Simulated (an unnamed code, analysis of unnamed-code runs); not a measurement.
# Spin states of V_K in K2TiF6 (P-3m1)

Aim: which arrangement of moments on the neighbours of V_K in K2TiF6 (P-3m1) lies lowest at charge 0? Model: a cell of 54 host atoms with 1 K taken out, one relaxed structure.

Calculated with the unnamed code; plane-wave PAW DFT, r2SCAN; single point of a defect supercell from a chosen pattern of moments, total moment held; PAW set soft_1.

## 1. The structure

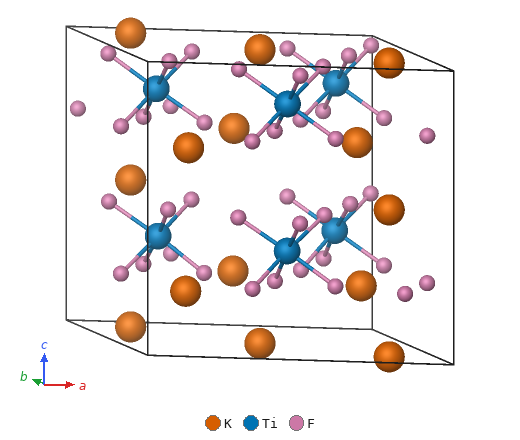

The starting structure, seen slightly off an axis (potassium orange, titanium blue, fluorine pink). Some periodic images of atoms are drawn too.

The cell holds 53 atoms: 11 K, 6 Ti and 36 F. Cell: a = 9.876 Å, b = 9.876 Å, c = 9.207 Å, α = 90.0°, β = 90.0°, γ = 120.0°. It derives from K2TiF6 (space group P-3m1). Nearest the centre at fractional (0.667, 0.667, 0.650): F41 at 2.86 Å, F44 at 2.86 Å, F37 at 2.86 Å, F51 at 2.96 Å, F50 at 2.96 Å, F46 at 2.96 Å, F49 at 2.96 Å, F47 at 2.96 Å.

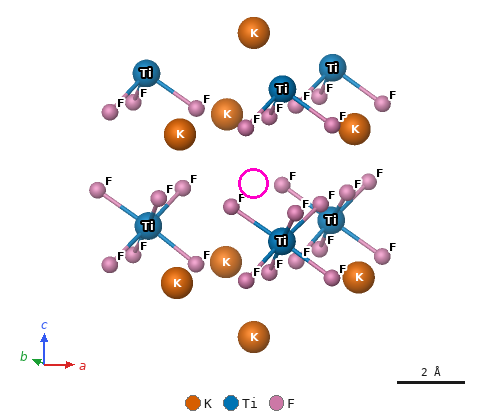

The atoms within 5 Å of the centre. A ring marks the centre wherever it is empty.

The cell's shortest repeat is 9.2 Å.

## 2. The first start

Dangling bonds can carry their moments parallel or opposed, and an SCF tends to stay where it starts, so several patterns are tried without symmetry.

Starting moments of +1, −1 or 0 μB sit on F41, F44, F37 and F51; their sum is held.

Input file signs.q0_M1.r2scan.0/input.yaml:

```yaml
crystal:
  lattice:
    - [8.55307385, 4.93811949, 0.0]
    - [-8.55307385, 4.93811949, 0.0]
    - [0.0, 0.0, 9.20712616]
  atoms:
    - { symbol: K, position: [-0.00286608443, 0.6665976372, 0.35311394527] }
    - { symbol: K, position: [0.33596472318, 0.33594815418, 0.35307033739] }
    - { symbol: K, position: [0.66642546325, -0.00292868138, 0.35311663447] }
    - { symbol: K, position: [-0.00021269251, 0.33322822696, 0.15151717098] }
    - { symbol: K, position: [0.33319395475, -3.59824e-05, 0.15170708109] }
    - { symbol: K, position: [0.66650574501, 0.66658811335, 0.14632240226] }
    - { symbol: Ti, position: [0.00506307746, 0.00513922227, 0.00217838788] }
    - { symbol: Ti, position: [0.32791137591, 0.66655268992, 0.00213751726] }
    - { symbol: Ti, position: [0.66649925911, 0.3280670598, 0.00209357946] }
    - { symbol: F, position: [0.16185945396, 0.00614878462, 0.38651411588] }
    - { symbol: F, position: [0.48421278439, 0.66648577858, 0.3803495242] }
    - { symbol: F, position: [0.82231478164, 0.32689146013, 0.38645431331] }
    - { symbol: F, position: [0.00606335616, 0.16202991864, 0.38671537854] }
    - { symbol: F, position: [0.32706227584, 0.82245956435, 0.38666568562] }
    - { symbol: F, position: [0.66658538161, 0.4843080459, 0.38046113888] }
    - { symbol: F, position: [0.17101564016, 0.51076623064, 0.38647307689] }
    - { symbol: F, position: [0.51058881568, 0.17122779262, 0.38653272931] }
    - { symbol: F, position: [0.84874237989, 0.8488453921, 0.38043328418] }
    - { symbol: F, position: [0.16153592695, 0.16179568596, 0.11704986318] }
    - { symbol: F, position: [0.48656075703, 0.82497821259, 0.11520349117] }
    - { symbol: F, position: [0.82470538826, 0.48681826502, 0.1152614128] }
    - { symbol: F, position: [0.1713481749, 0.66655962545, 0.11698679965] }
    - { symbol: F, position: [0.50817760403, 0.32849991546, 0.11516346171] }
    - { symbol: F, position: [0.84635214627, 0.00474043868, 0.1152849982] }
    - { symbol: F, position: [0.00476179143, 0.84657717119, 0.11547604182] }
    - { symbol: F, position: [0.32839603665, 0.5084256434, 0.11549189549] }
    - { symbol: F, position: [0.66651793536, 0.17162032617, 0.11716595105] }
    - { symbol: K, position: [-0.01595547349, 0.66654616618, 0.84026101621] }
    - { symbol: K, position: [0.34892638448, 0.34900745978, 0.84027784506] }
    - { symbol: K, position: [0.66647924696, -0.01593566998, 0.84037160455] }
    - { symbol: K, position: [-0.0001261868, 0.33319279695, 0.65173868582] }
    - { symbol: K, position: [0.33318025982, -0.00015556542, 0.65173526438] }
    - { symbol: Ti, position: [-0.00096463311, -0.00091420474, 0.50087478429] }
    - { symbol: Ti, position: [0.33395676993, 0.66650837491, 0.50080622574] }
    - { symbol: Ti, position: [0.6665211211, 0.33394812053, 0.50081773612] }
    - { symbol: F, position: [0.16213946368, 0.00503718169, 0.88858106149] }
    - { symbol: F, position: [0.4854824286, 0.66647181898, 0.89210532423], spin: 1.0 }
    - { symbol: F, position: [0.82365791292, 0.32810726431, 0.88853850362] }
    - { symbol: F, position: [0.00483413138, 0.16198444433, 0.88835149959] }
    - { symbol: F, position: [0.32796193673, 0.82354808396, 0.88828780014] }
    - { symbol: F, position: [0.66649781026, 0.48548937533, 0.89178484427], spin: 0.0 }
    - { symbol: F, position: [0.17095281564, 0.5092774398, 0.88854319388] }
    - { symbol: F, position: [0.50940815367, 0.17090261596, 0.88848564913] }
    - { symbol: F, position: [0.8475729553, 0.84742939674, 0.89213360711], spin: 1.0 }
    - { symbol: F, position: [0.15938858521, 0.1593006214, 0.61332552425] }
    - { symbol: F, position: [0.48570232382, 0.82863887038, 0.61070394806] }
    - { symbol: F, position: [0.82891947462, 0.48567557144, 0.61052117867] }
    - { symbol: F, position: [0.17362847959, 0.6664056702, 0.61327032929] }
    - { symbol: F, position: [0.50435968847, 0.32351045686, 0.61070929841] }
    - { symbol: F, position: [0.84728887203, 0.00960902549, 0.61066789049] }
    - { symbol: F, position: [0.00955633341, 0.84731247474, 0.61058358182], spin: -1.0 }
    - { symbol: F, position: [0.32335424091, 0.504110723, 0.61044166528] }
    - { symbol: F, position: [0.66650515753, 0.17360291352, 0.61314603533] }
  host:
    repeats: [1, 1, 2]
    atoms:
      - { symbol: K, position: [0.0, 0.66666667, 0.70030452] }
      - { symbol: K, position: [0.33333333, 0.33333333, 0.70030452] }
      # ... 25 more atoms of the perfect host
  symmetry: { detect: false }
basis:
  ecutwfc: 500
  xc_grid: 2
hamiltonian:
  xc: r2scan
  pseudopotentials: { kind: paw, paw: { folder: soft_1 } }
kpoints:
  mp_grid: { grid: [1, 1, 1] }
magnetization:
  spin_polarized: true
  initial_magnetization: 1
  spin_locking: { lock_magnetization: hard }
scf:
  occupations: { method: fermi_dirac, width: 0.01 }
  max_iter: 80
  lower_state_search: "off"
output:
  forces: true
```

The run is started by

```bash
$ dft run input.yaml --threads 4 --pin off --max-ram 7536MiB --backend cpu --events-out ev --progress --plain --runs-dir out
```

Numbers of over 12 decimals in the logs are rounded to 6 here.

What it wrote:

```text
[... repeated set-up lines and file paths are left out, and long positions are rounded to six places ...]
Warning: This run holds its total moment fixed (magnetization.spin_locking.lock_magnetization: hard) and mixes its density by anderson or broyden (scf.mixing.algorithm, typed or taken by auto). [...]
Engine: dft, aarch64-unknown-linux-gnu
Pseudopotentials: kind: paw
Pseudopotential: K, paw, valence charge 9, recommended cutoff 500 eV (meta_gga), soft_1/K.paw
Pseudopotential: Ti, paw, valence charge 12, recommended cutoff 500 eV (meta_gga), soft_1/Ti.paw
Pseudopotential: F, paw, valence charge 7, recommended cutoff 500 eV (meta_gga), soft_1/F.paw
Functional definition: r2SCAN
  parameter k0 = 0.174
  parameter k1 = 0.065
  parameter a1 = 4.9479
  exchange = r2scan_x(k0 = k0, k1 = k1, a1 = a1)
  correlation = r2scan_c
Crystal: 53 atoms, lattice volume = 777.746 Å³
Basis set: ecut = 500 eV, 19761 PW (Γ), exchange–correlation on 150×150×144 points (8 copies of the dense FFT grid, shifted against one another)
Bands: 265, of which v1, the nominal top of the filled ones, is band 212 counted from 1 (211 counted from 0)
Symmetry: 1 space group operations
k-points: 1
Non-local potential: K, projectors of the file, l = 0: 3, l = 1: 2, l = 2: 2
Non-local potential: Ti, projectors of the file, l = 0: 3, l = 1: 2, l = 2: 3, l = 3: 1
Non-local potential: F, projectors of the file, l = 0: 2, l = 1: 2, l = 2: 1
PAW form: soft (Blöchl's): semilocal exchange-correlation on the pseudo side does not see the compensation charge
PAW frozen core: K, regenerated for the run's functional (the file was generated under x = pbe(κ = 0.804, μ = 0.219515), c = pbe(β = 0.066725))
PAW frozen core: Ti, regenerated for the run's functional (the file was generated under x = pbe(κ = 0.804, μ = 0.219515), c = pbe(β = 0.066725))
PAW frozen core: F, regenerated for the run's functional (the file was generated under x = pbe(κ = 0.804, μ = 0.219515), c = pbe(β = 0.066725))
PAW one-centre angular grid: K, 302 points (default); XC on 160 Gauss nodes
PAW one-centre angular grid: Ti, 590 points (default); XC on 160 Gauss nodes
PAW one-centre angular grid: F, 302 points (default); XC on 160 Gauss nodes
Initial density: superposition of atomic densities (chi_scale 0.1, normalization cell, long waves kept (reshape's long-wave potential 0.25 eV rms))
Starting moments: Σ|m| = 3 μB on 3 of 53 sites
Initial wavefunctions: pseudopotential atomic-orbital guess
Functional: x = r2scan, c = r2scan; τ floored in thin density (d = 2e-4 eV/Å³)
SCF iter   1: F=—  HF=-61249.073514 eV  |F-HF|=—  |Δ(HF+E_count)|=         —  Δρ=5.73e-2 (↑5.73e-2 ↓5.73e-2)  dr2=1.01e2  dr2_τ=5.86e-1  dr2_m=1.34e0  M=1.000 μB ∫|m|=1.940 μB  β_m=0.30  ethr=3.10e-3  ⟨swp⟩=5.0  Hψ=1838  notcnv=0  defer=44
preconditioner: auto → Resta (q_TF=auto, 2.465 Å⁻¹)  ε∞=4.0  [insulator: Δε(μ)=0.100 eV  Ē_g=14.386 eV  σ=0.010 eV  W_gap=0.99  n_scr=198 (ndim 8)  ℏωp=25.0 eV  f_vac=0.029  D(μ)=1.36/eV (n_scr^D=0)  ε∞_Penn≈4.0]
spin=Collinear: Resta preconditioning applied to the charge; magnetization (m = ρ↑ − ρ↓) channel mixes plain (no charge-response kernel on spin).
SCF iter   2: F=—  HF=-61230.493406 eV  |F-HF|=—  |Δ(HF+E_count)|=    1.86e1  Δρ=3.12e-2 (↑2.38e-2 ↓3.12e-2)  dr2=2.29e1  dr2_τ=4.46e-1  dr2_m=2.13e0  M=1.000 μB ∫|m|=1.658 μB  β_m=0.30  ethr=3.10e-3  ⟨swp⟩=3.0  Hψ=1022  notcnv=0  defer=88  κ⁻¹=1.0e0(r=1)
SCF iter   3: F=—  HF=-61228.375497 eV  |F-HF|=—  |Δ(HF+E_count)|=    2.12e0  Δρ=2.23e-2 (↑1.83e-2 ↓2.23e-2)  dr2=1.48e1  dr2_τ=7.62e-2  dr2_m=1.21e0  M=1.000 μB ∫|m|=1.550 μB  β_m=0.30  ethr=3.10e-3  ⟨swp⟩=2.0  Hψ=544  notcnv=0  defer=88  κ⁻¹=3.3e-2(r=2)
[...]
SCF iter  26: F=—  HF=-61223.306514 eV  |F-HF|=—  |Δ(HF+E_count)|=   1.83e-6  Δρ=6.25e-6 (↑4.77e-6 ↓6.25e-6)  dr2=6.65e-7  dr2_τ=1.45e-8  dr2_m=4.69e-8  M=1.000 μB ∫|m|=1.213 μB  β_m=1.20  ethr=3.64e-10  ⟨swp⟩=2.0  Hψ=631  notcnv=0  defer=70  κ⁻¹=5.8e-4(r=8)
SCF iter  27: F=—  HF=-61223.306516 eV  |F-HF|=—  |Δ(HF+E_count)|=   1.44e-6  Δρ=4.20e-6 (↑2.92e-6 ↓4.20e-6)  dr2=2.86e-7  dr2_τ=5.81e-9  dr2_m=2.08e-8  M=1.000 μB ∫|m|=1.213 μB  β_m=1.20  ethr=1.57e-10  ⟨swp⟩=2.0  Hψ=647  notcnv=0  defer=70  κ⁻¹=3.9e-4(r=8)
SCF iter  28: F=—  HF=-61223.306516 eV  |F-HF|=—  |Δ(HF+E_count)|=   3.61e-7  Δρ=3.03e-6 (↑1.85e-6 ↓3.03e-6)  dr2=1.31e-7  dr2_τ=2.32e-9  dr2_m=1.39e-8  M=1.000 μB ∫|m|=1.213 μB  β_m=1.20  ethr=6.76e-11  ⟨swp⟩=2.0  Hψ=743  notcnv=0  defer=70  κ⁻¹=2.2e-4(r=8)
iter 29 did not close the SCF: its close was put off for a magnetic moment that had not settled (scf_convergence_deferred on its scf_iter line)
SCF iter  29: F=-61223.306516 eV  HF=-61223.306516 eV  |F-HF|=1.07e-8  |Δ(HF+E_count)|=   1.56e-7  Δρ=1.75e-6 (↑1.04e-6 ↓1.75e-6)  dr2=5.79e-8  dr2_τ=8.34e-10  dr2_m=4.11e-9  M=1.000 μB ∫|m|=1.213 μB  β_m=1.20  ethr=2.36e-11  ⟨swp⟩=3.0  Hψ=1175  notcnv=0  κ⁻¹=6.7e-4(r=8)
iter 30 did not close the SCF: its close was put off for a magnetic moment that had not settled (scf_convergence_deferred on its scf_iter line)
SCF iter  30: F=-61223.306516 eV  HF=-61223.306516 eV  |F-HF|=4.06e-9  |Δ(HF+E_count)|=   2.50e-8  Δρ=1.18e-6 (↑8.08e-7 ↓1.18e-6)  dr2=2.19e-8  dr2_τ=4.28e-10  dr2_m=2.30e-9  M=1.000 μB ∫|m|=1.213 μB  β_m=1.20  ethr=1.37e-11  ⟨swp⟩=1.5  Hψ=1145  notcnv=0  κ⁻¹=9.5e-4(r=8)
SCF iter  31: F=-61223.306516 eV  HF=-61223.306516 eV  |F-HF|=1.74e-9  |Δ(HF+E_count)|=   7.52e-9  Δρ=6.07e-7 (↑4.35e-7 ↓6.07e-7)  dr2=8.27e-9  dr2_τ=1.10e-10  dr2_m=3.92e-10  M=1.000 μB ∫|m|=1.213 μB  ethr=5.18e-12  ⟨swp⟩=1.0  Hψ=1209  notcnv=0
SCF 1 converged in 31 iterations: F = -61223.306516 eV  dr2 = 8.27e-9
[...]
this state was not tested for a lower state beside it, because the mixer in use, unlike msr1, does not test its closes by its own steps (another_mixer; see scf.mixing.algorithm and scf.lower_state_search)
SCF converged after 31 iterations
Magnetization: 1.0000 μB (212.0000 up, 211.0000 down)
Absolute magnetization: 1.2130 μB (∫|ρ↑−ρ↓|, with the PAW one-centre terms)
Spin contamination: 0.0010 ħ² per cell (⟨S²⟩ above its minimum at these occupations)
Per-site moments (μB) at R_I (Å): [(-0.000481498, 1.143715), (-0.000481069, 1.143543), (-0.000480056, 1.143872), [... 50 left out ...]
Free energy (F): -61223.306516 eV
Harris-Foulkes:  -61223.306516 eV  (|F-HF|=1.74e-9)
Internal energy: -61223.299099 eV  (E = F + TS)
E sigma→0 (E₀):  -61223.302808 eV
Entropy (-TS):   -0.007417 eV (-0.140 meV/atom)
Fermi energy:    0.736930 (↑ 3.422901, ↓ 0.736925) eV
--- Per-component energies (eV) ---
  E_band       = -4502.488955
  E_kinetic    = 11630.673038
  E_local      = -37659.495345  (includes V_loc(G=0)·N_el)
  E_nonlocal   = 3583.167554
  E_hartree    = 14301.144748
  E_xc         = -4913.700341
  E_vxc        = -7083.012511  (∫ρ·V_xc dr)
  E_paw        = -22414.645547  (= ΣΔE_a)
  E_vpaw       = -4064.716897  (= ΣTr[D̂ρ^β])
  E_aug_tail   = 0.009971  (compensation charges beyond the density's cutoff)
  E_vtau       = 488.593269  (kinetic-family band-sum trace: ∫τ·v_τ [+ j·A + Jᵃ·Aᵃ] dr)
  E_ewald      = -25745.644300
  E_core_change = -4.808877  (= ΣΔE_core)
  E_smearing   = -0.007417  (= −TS)
  E_closure    = -0.000000  (closes the sum)
  Σ components = -61223.306516   (vs F -61223.306516, Δ=0.00e0)
--- Forces (eV/Å), atoms counted from 1 ---
  atom   1  K     -0.00037169    -0.00065846     0.00036732
  atom   2  K     -0.00074865     0.00016815     0.00094482
  [... 15 atoms left out ...]
  atom  18  F     -0.00017597    -0.00100638    -0.00055217
  [... 18 atoms left out ...]
  atom  37  F      0.00006544     0.00045407    -0.00051327
  [... 3 atoms left out ...]
  atom  41  F      0.00000594     0.00032871     0.00059583
  [... 2 atoms left out ...]
  atom  44  F     -0.00147408    -0.00049702    -0.00062911
  [... 1 atom left out ...]
  atom  46  F     -0.00037119    -0.00038944    -0.00085936
  atom  47  F     -0.00064394    -0.00009377     0.00006723
  [... 1 atom left out ...]
  atom  49  F      0.00028915    -0.00057357    -0.00111392
  atom  50  F      0.00109561    -0.00040947    -0.00035412
  atom  51  F      0.00102110    -0.00015950     0.00027285
  atom  52  F      0.00022775     0.00048333    -0.00016239
  [... 1 atom left out ...]
  max |Σ_I F_I| component: 1.23e-3 eV/Å
```

Elapsed: 59 s, on 4 threads of Arm Neoverse V1, shared host; peak memory 2 GiB; 3.9 min of CPU time.

## 3. All starts

The runs differ in the starting moments and the total held.

```tsv
functional	start	total (μB)	E = F + TS over the lowest (eV)	F41	F44	F37	F51	∫|m| (μB)
r2SCAN	0 1 1 -1	1	0.000	0.02	0.02	0.02	0.03	1.21
r2SCAN	1 1 1 0	3	5.514	0.05	0.05	0.05	0.05	3.13
r2SCAN	-1 0 1 1	1	0.000	0.02	0.02	0.02	0.03	1.21
r2SCAN	1 0 1 1	3	5.514	0.05	0.05	0.05	0.05	3.13
r2SCAN	1 0 0 0	1	0.000	0.02	0.02	0.02	0.03	1.21
r2SCAN	0 0 1 0	1	0.000	0.02	0.02	0.02	0.03	1.21
```

## 4. Results

* lowest total moment (r2SCAN): 1 μB
* next total moment (r2SCAN): 3 μB, 5.514 eV higher

**Reading.** Under r2SCAN the 6 starts end in 2 distinct energies; a total of 1 μB lies lowest, 5.514 eV under 3 μB. In the lowest state the spheres of these neighbours hold 0.09 of the 1 μB, so most of the spin lies outside them or farther off. All runs stand on the structure relaxed at a total moment of 1 μB, which favours that state; relaxing each could change the order of states within some tenths of an eV. The smearing term reaches 23 meV, since levels at the Fermi energy are partly filled, so differences of that size aren't settled. Limits: sampling at the zone centre alone can move energies of charged and open-shell states by tenths of an eV or more in cells of this size; r2SCAN makes the gap too small and tends to spread out bound carriers.

[Logs are printed without paths, hosts, clocks, repeated set-up lines and the standing remarks that a program may print on its own settings, such as how far it seeks lower states.]

[Hosts, paths, dates, database ids (printed as entryN), source tags and the programs' standing remarks are cut or masked in the printed files.]

[For some hosts the program warned that the k-mesh of the response run may be too coarse for force constants and the static dielectric constant; such warnings are not shown here.]
